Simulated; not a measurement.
# Phonon dispersion of Lu

Lu, cubic, space group Im3̄m (No. 229), with a = 3.818 Å. The plot shows phonons computed with PBEsol by linear response on a 4 × 4 × 4 mesh of wavevectors, at the computed lattice constants.

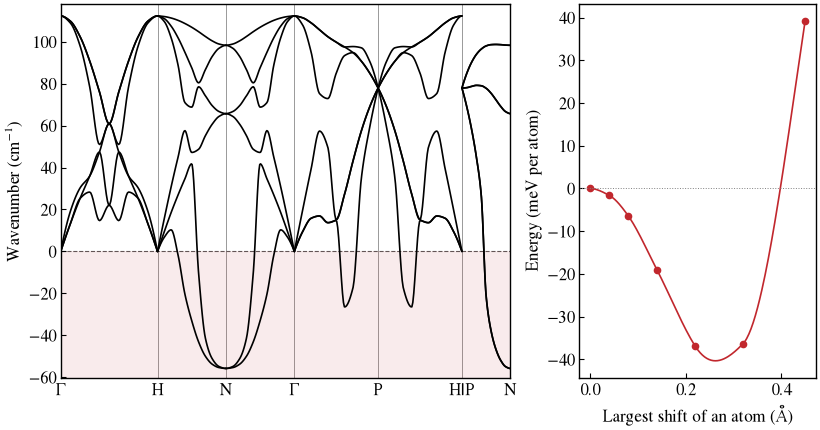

Imaginary frequencies are drawn below zero, as usual. Two branches dip below zero; the softest mode has 55.8i cm⁻¹, at N. In the harmonic approximation the energy therefore falls when the atoms are displaced along that mode, so this structure of Lu isn't a minimum of the energy with PBEsol. The right-hand panel shows the energy as the atoms are moved along this pattern in the fixed cell: it falls to −36.9 meV per atom at a shift of about 0.22 Å and then rises again, one side of a double well. Interpolated over the whole Brillouin zone, roughly 24 % of the modes are imaginary. Vibrations at finite temperature, which this calculation leaves out, can still hold such a structure together.

This is not the usual form of Lu, which has the space group P6₃/mmc.

Cost of the run (DFPT phonons, PBEsol, Lu, 2 atoms, k-mesh 12×12×12, cutoff 420 eV, q-mesh 4×4×4): 10 min of wall time on 4 threads of Arm Neoverse V1, shared host.
